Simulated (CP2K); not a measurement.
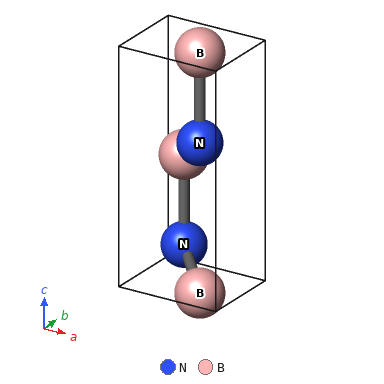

System: BN, space group P6_3mc (No. 186). The picture shows the conventional cell.

The given structure:
```cif
data_structure
_symmetry_space_group_name_H-M 'P 1'
_symmetry_Int_Tables_number 1
_cell_length_a 2.5539
_cell_length_b 2.5539
_cell_length_c 4.2269
_cell_angle_alpha 90.000
_cell_angle_beta 90.000
_cell_angle_gamma 120.000
_cell_volume 23.88
loop_
_atom_site_label
_atom_site_type_symbol
_atom_site_fract_x
_atom_site_fract_y
_atom_site_fract_z
_atom_site_occupancy
N1 N 0.33333 0.66667 0.12528 1
N2 N 0.66667 0.33333 0.62528 1
B1 B 0.33333 0.66667 0.49972 1
B2 B 0.66667 0.33333 0.99972 1
```

Computed with CP2K 2026.2: DFT in Gaussian orbitals with a plane-wave density, no spin polarisation; energies at scaled volumes of the given cell, shape and fractions fixed, counted from the fit's minimum, third-order Birch-Murnaghan fit. Level: PBEsol.

k mesh 12×12×6; occupations Fermi–Dirac; smearing width 0.05 eV; potentials GTH PBE with UZH TZVP basis; density cutoff 6123 eV; program settings ngrids 4, basis sets N TZVP-MOLOPT-PBE-GTH-q5, basis sets B TZVP-MOLOPT-PBE-GTH-q3, cutoff ry 450 Ry, rel cutoff ry 60 Ry.

Describe the result: the energy and pressure against volume. The volume takes the values 5.6110, 5.7303, 5.8497, 5.9691, 6.0885, 6.2079, 6.3273 Å³/atom.

A third-order Birch–Murnaghan fit gives V0 = 5.93 Å³/atom, B0 = 381 GPa and B′ = 4.2. The energy is 22.88 meV/atom at volume 5.6110 Å³/atom and 27.93 meV/atom at 6.3273 Å³/atom; the lowest computed point is at volume 5.9691 Å³/atom (0.22 meV/atom), in a single well. The pressure falls from 23.43 GPa at volume 5.6110 Å³/atom to −21.56 GPa at 6.3273 Å³/atom, and changes sign near 5.94 Å³/atom.

| volume (Å³/atom) | energy (meV/atom) | pressure (GPa) |
| --- | --- | --- |
| 5.6110 | 22.88 | 23.43 |
| 5.7303 | 8.72 | 14.09 |
| 5.8497 | 1.44 | 5.57 |
| 5.9691 | 0.22 | −2.19 |
| 6.0885 | 4.69 | −9.26 |
| 6.2079 | 14.03 | −15.69 |
| 6.3273 | 27.93 | −21.56 |

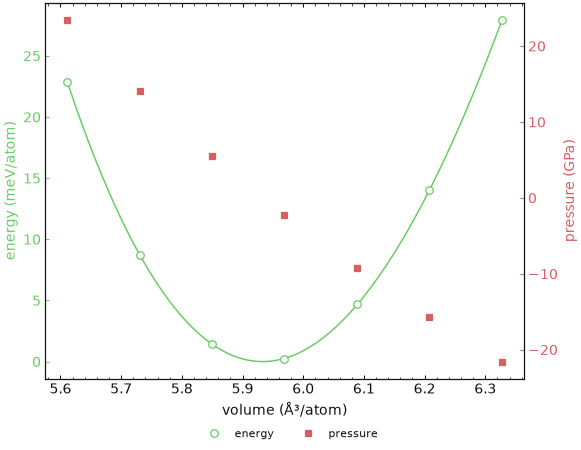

Keep in mind: shape and atomic fractions are frozen while scaling, which makes layered, chain and framework solids too stiff.

Cost: the PBEsol equation of state behind this (4 atoms in its input) took 2.8 min of wall time on 4 threads of Arm Neoverse V1. The host was shared, so the time is rough.
